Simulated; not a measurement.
# Ru: relaxing cell and atoms

Wanted: the geometry at rest of Ru (a database structure at a slightly changed volume), relaxing cell and atoms, and its electronic structure there.

All numbers below are computed with an electronic-structure code (DFT, PBEsol, spin-orbit coupling, plane waves, PAW).

**Experimental background.**

“A solution for 4-propylguaiacol hydrodeoxygenation without ring saturation”, 2024, pmc:11283461 quotes, for a bulk crystal of Ru: lattice constant a 2.706 Å.

The results are compared with them further down.

### 1 Geometry

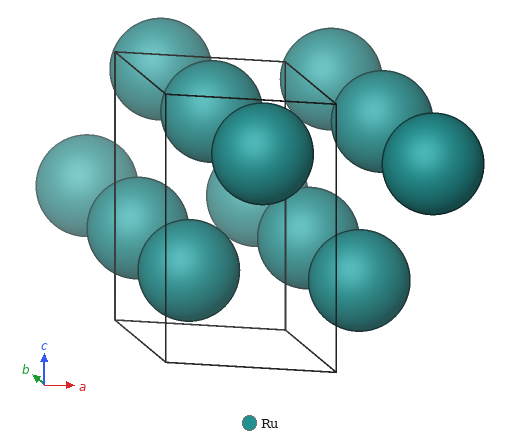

The cell, seen slightly off an axis (ruthenium teal). 2×3×1 cells are drawn.

The structure is hexagonal, space group P6_3/mmc (No. 194). Conventional cell: a = 2.679 Å, b = 2.679 Å, c = 4.242 Å, α = 90.00°, β = 90.00°, γ = 120.00°. Around Ru (site symmetry -6m2) lie 12 Ru at 2.63 to 2.68 Å.

Coordinates:

```xyz
2
Lattice="2.6789 0.0000 0.0000 -1.3394 2.3200 0.0000 0.0000 0.0000 4.2421" Properties=species:S:1:pos:R:3 pbc="T T T"
Ru    0.0000    1.5467    1.0605
Ru    1.3395    0.7733    3.1816
```

The first density is read from a saved solution for the starting cell.

### 2 The walk to rest

input.yaml reads:

```yaml
crystal:
  lattice:
    - [2.678901, 0.0, 0.0]
    - [-1.339445, 2.319999, 0.0]
    - [0.0, 0.0, 4.242109]
  atoms:
    - { symbol: Ru, position: [0.33333, 0.66667, 0.25] }
    - { symbol: Ru, position: [0.66666, 0.33333, 0.75] }
  symmetry: { tolerance: 0.0003 }
kpoints:
  mp_grid: { grid: [9, 9, 5], shift: [0, 0, 0] }
magnetization:
  noncollinear: true
  spin_orbit: true
scf:
  occupations: { method: fermi_dirac, width: 0.051 }
  lower_state_search: "off"
hamiltonian:
  pseudopotentials: { kind: paw_fr }
  xc: pbesol
basis:
  ecutwfc: 420
  fft_grid_basis: typed
relax:
  max_steps: 60
  cell: { p_target: 0.0 }
output:
  forces: true
  stress: true
  eigenvalues: true
  bader: true
  populations: true
  elf: true
  write_potential: true
  volumetric_format: npy
  dos:
    e_range: [-12, 8]
    de: 0.05
    projected: { site_lists: { Ru: [Ru] } }
    method: { smearing: { sigma: 0.1, scheme: gaussian } }
checkpoint:
  read: saved_state
```

On the command line:

```sh
$ dft run input.yaml --threads 2 --pin off --max-ram 3584MiB --backend cpu --events-out ev --progress --plain --runs-dir out
```

The log of the run (excerpt; [...] marks lines left out):

```text
Warning: the atoms were moved onto the symmetric positions of the space group found under crystal.symmetry.tolerance 3.0e-4 (fractional; no operation is sought that the atoms, as they stand in a round, miss by more than twice it, and no atom is moved by as much as it), and the run uses [...]
Warning: checkpoint.read: basis.xc_grid differs: saved 1, current 2 (points along each axis for each point of the dense box; where the key is left out runs that use forces, runs that use the stress, dielectric runs by a finite field, finite-displacement phonons, runs of [...]
Warning: RAYON_NUM_THREADS=2 ignored (pool sized by the plan → 2); use --threads N
[...]
Pseudopotentials: kind: paw_fr
Pseudopotential: Ru, paw_fr, valence charge 16, recommended cutoff 420 eV (normal), Ru.paw#standard-fr
Functional definition: PBEsol
[...]
non-collinear run that drives no moment, with spin-orbit: no starting moment large enough to seed its density (crystal.atoms[].spin), no starting occupations that ask for one, no magnetisation constraint and no magnetic field, so the semilocal B_xc is pinned to zero
Crystal: 2 atoms, lattice volume = 26.365 Å³
Basis set: ecut = 420 eV, 537 PW (Γ), exchange–correlation on 36×36×60 points (8 copies of the dense FFT grid, shifted against one another)
Bands: 40, of which v1, the nominal top of the filled ones, is band 32 counted from 1 (31 counted from 0)
Symmetry: 24 space group operations + 24 with time reversal
Magnetic group: BNS 194.264 (UNI 1494), of the structure as read, at distance tolerance 8.9e-4 Å
k-points: 36 of 405
Projection manifold: j_resolved (fully-relativistic pseudo-atomic orbitals)
[...]
SCF iter   1: F=—  HF=-11636.126907 eV  |F-HF|=—  |Δ(HF+E_count)|=         —  Δρ=5.76e-3  dr2=1.74e-3  dr2_m=0.00e0 (ungated)  ethr=4.61e-6  |M|=0.00e0 ∫|m|=0.00e0 μB  |m|>n=0.0e0 m-floor=0.0e0 τ_xc=0.0e0  β_m=0.30  ⟨swp⟩=2.2  Hψ=4788  notcnv=0
[...]
relax step   1: F+E_penalty+E_count = -11636.12747375 eV  Δ(F+E_penalty+E_count) = +0.000e0 eV  max|allowed force component| = 5.667e-17 eV/Å  Δτ_max = 0.0000 Å  P = +3.622 GPa  Ω = 26.365 Å³  (5 SCF iters, dr2 threshold 1.00e-7 eV, accepted)
[...]
relax step   2: F+E_penalty+E_count = -11636.12740611 eV  Δ(F+E_penalty+E_count) = +6.764e-5 eV  max|allowed force component| = 4.973e-17 eV/Å  Δτ_max = 0.0000 Å  P = -3.411 GPa  Ω = 26.906 Å³  energy of the carried Pulay correction = -1.537e-4 eV  (4 SCF iters, dr2 threshold 2.00e-7 eV, accepted)
[...]
Projection manifold: j_resolved (fully-relativistic pseudo-atomic orbitals)
[...]
```

### 3 The log goes on

Output, continued (excerpt; [...] marks lines left out):

```text
SCF iter   1: F=—  HF=-11636.130449 eV  |F-HF|=—  |Δ(HF+E_count)|=         —  Δρ=7.97e-4  dr2=1.28e-4  dr2_m=0.00e0 (ungated)  ethr=4.48e-7  |M|=0.00e0 ∫|m|=0.00e0 μB  |m|>n=0.0e0 m-floor=0.0e0 τ_xc=0.0e0  β_m=0.30  ⟨swp⟩=2.0  Hψ=3025  notcnv=0
[...]
relax step   3: F+E_penalty+E_count = -11636.13042410 eV  Δ(F+E_penalty+E_count) = -3.018e-3 eV  max|allowed force component| = 3.585e-17 eV/Å  Δτ_max = 0.0000 Å  P = -0.067 GPa  Ω = 26.640 Å³  energy of the carried Pulay correction = -7.873e-5 eV  (4 SCF iters, dr2 threshold 2.00e-7 eV, accepted)
[...]
relax step   4: F+E_penalty+E_count = -11636.13042677 eV  Δ(F+E_penalty+E_count) = -2.673e-6 eV  max|allowed force component| = 1.018e-16 eV/Å  Δτ_max = 0.0000 Å  P = +0.002 GPa  Ω = 26.635 Å³  energy of the carried Pulay correction = -7.722e-5 eV  (2 SCF iters, dr2 threshold 1.40e-8 eV, accepted)
[...]
  F+E_penalty+E_count = -11636.13050114 eV   max|allowed force component| = 9.483e-17 eV/Å   (the final SCF, on the basis selected at the relaxed cell)
  cell:  # Å, volume = 26.6351 Å³
    - [2.688604184382633, -3.1869262777513943e-6, 3.2670969682992664e-19]
    - [-1.3442993322322, 2.32840111785964, -1.6335451303446846e-19]
    - [5.173529536461041e-19, -2.9280305532589185e-33, 4.254705622332127]
  atoms:
    - { symbol: Ru, position: [0.3333333333333333, 0.6666666666666667, 0.25000000000000006] }
    - { symbol: Ru, position: [0.666666666666667, 0.33333333333333337, 0.7500000000000002] }
--- Löwdin populations: 2 sites ---
  site symbol       q [e]
     0     Ru     15.9035
     1     Ru     15.9035
  spilling = 0.006032 (of n_electrons = 32.000000)
--- Bader charges: 2 sites ---
  site symbol  charge [e]  shift [e]  m_x [muB]  m_y [muB]  m_z [muB]
     0     Ru      0.0000     0.0000     0.0000     0.0000     0.0000
     1     Ru      0.0000     0.0000     0.0000     0.0000     0.0000
  estimated error of the sums over rays = 1.1e-4 e
```

It took 15 s on 2 threads, shared host; peak memory 0.52 GiB.

Relaxation path:

| step | energy from step 1 (eV/cell) | largest force component (eV/Å) | pressure (GPa) | volume (Å³) |
| --- | --- | --- | --- | --- |
| 1 | 0.0000 | 0.0000 | 3.62 | 26.36 |
| 2 | 0.0001 | 0.0000 | -3.41 | 26.91 |
| 3 | -0.0030 | 0.0000 | -0.07 | 26.64 |
| 4 | -0.0030 | 0.0000 | 0.00 | 26.64 |
| 5 | -0.0030 | 0.0000 | 0.00 | 26.64 |

Step 1 is the start. Step 5 repeats the geometry before on a plane-wave basis chosen anew for that cell, so the energy can jump there without any move; the table keeps such jumps.

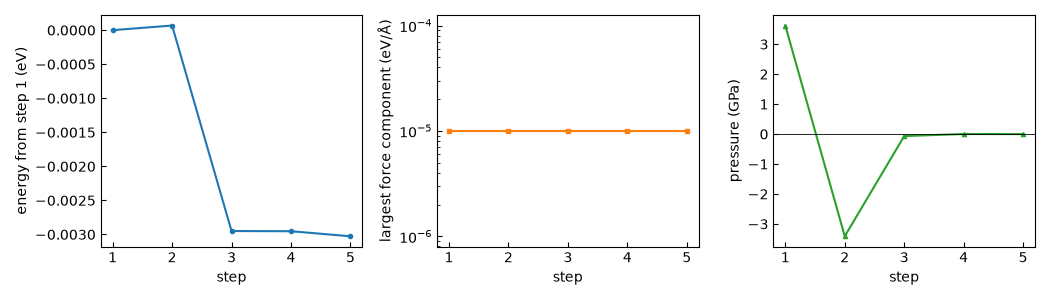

Energy, largest force and pressure along the relaxation.

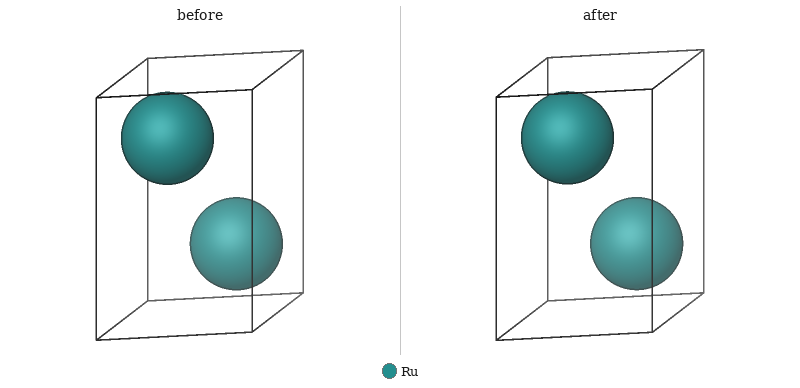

The structure before (left) and after (right), drawn at the same scale. Each atom of the cell is drawn once.

| input's cell | before | after | change |
| --- | --- | --- | --- |
| a (Å) | 2.679 | 2.689 | +0.4 % |
| b (Å) | 2.679 | 2.689 | +0.4 % |
| c (Å) | 4.242 | 4.255 | +0.3 % |
| volume (Å³/atom) | 13.18 | 13.32 | +1.0 % |

### 4 Total and projected density of states

States per cell by energy window, from dos.tsv and pdos.tsv (Gaussian smearing of 0.1 eV; eV from the Fermi level):

| from | to | total | Ru s | Ru d |
| --- | --- | --- | --- | --- |
| -8.0 | -7.0 | 0.11 | 0.11 | 0.00 |
| -7.0 | -6.0 | 1.06 | 0.28 | 0.76 |
| -6.0 | -5.0 | 2.76 | 0.43 | 2.31 |
| -5.0 | -4.0 | 2.48 | 0.17 | 2.28 |
| -4.0 | -3.0 | 2.44 | 0.13 | 2.28 |
| -3.0 | -2.0 | 2.94 | 0.14 | 2.75 |
| -2.0 | -1.0 | 2.42 | 0.13 | 2.24 |
| -1.0 | 0.0 | 1.73 | 0.09 | 1.58 |

The bands computed are complete only to about 0.9 eV above the Fermi level.

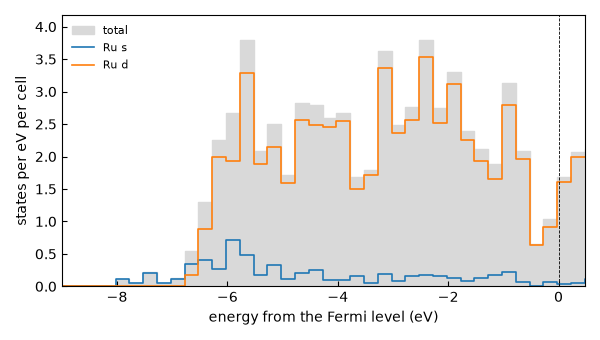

Total and projected density of states, in bins of 0.25 eV.

### 5 Charges

Gathered by element (positive charge: electrons given up): Löwdin charges also hold the electrons that the projection spills.

| element | atoms | Bader charge (e) | Bader volume (Å³) | Löwdin charge (e) |
| --- | --- | --- | --- | --- |
| Ru | 2 | 0.00 | 13.3 | +0.09 |

The Löwdin projection spills 0.6 % of the electrons and depends on the orbitals chosen; where it disagrees with Bader's partition, neither is an observable.

### 6 Fields in real space

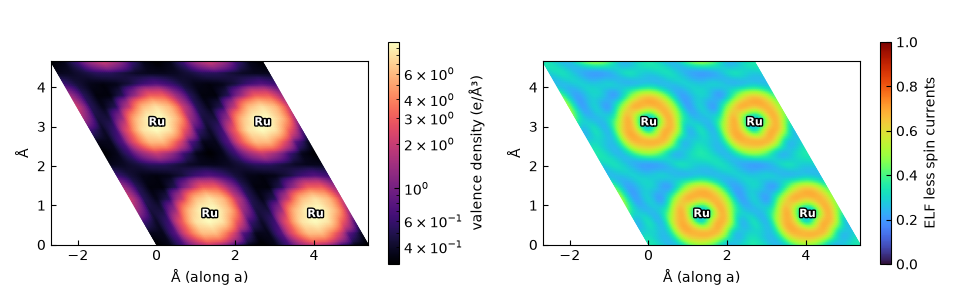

Valence density (left, log scale) and ELF less spin currents (right) in the plane spanned by a and b at height 0.750 along c (axes of the input's cell); atoms within 0.2 Å are lettered, 2×2 cells. These are the smooth PAW fields, not the true ones near the nuclei.

Scans along the contacts give these minima of the density:

| contact | length (Å) | minimum at (fraction) | density (e/Å³) | ELF less spin currents |
| --- | --- | --- | --- | --- |
| Ru1–Ru2 | 2.634 | 0.50 | 0.444 | 0.33 |

### 7 Results

```
                                                 quantity                                                                       value
                                                    moves                                                                           3
                                            energy gained                                                                1.5 meV/atom
                                             largest move                                                                      0.00 Å
                     space group (0.01 Å), before / after                                                         P6_3/mmc / P6_3/mmc
                                                     cell  a = 2.689 Å, b = 2.689 Å, c = 4.255 Å, α = 90.00°, β = 90.00°, γ = 120.00°
                                                   volume                                                      13.32 Å³/atom (+1.0 %)
                                      pressure at the end                                                                    0.00 GPa
                                                character                                                                       metal
density of states, mean within 0.25 eV of the Fermi level                                                         1.4 per eV per cell
                                                  moments                                                                        none
```

The volume grew by 1.0 %, and the atoms end where they began within the cell; the energy fell by 1.5 meV per atom. With 24 symmetry operations imposed, the end may be a saddle point towards distortions that break them. It is a metal; within 0.25 eV of the Fermi level the density of states averages 1.4 per eV per cell, mostly Ru d (94 %). No moment forms. No starting moment was given, so this is set by the input, not found.

Measured lattice constant a of Ru: 2.706 Å (quoted in “A solution for 4-propylguaiacol hydrodeoxygenation without ring saturation”, 2024, pmc:11283461). This calculation gives 2.689 Å (-0.6 %). The calculation has no thermal expansion or zero-point motion, which count for tenths of a per cent.

Keep in mind: the k mesh is coarse for a cell without a gap.
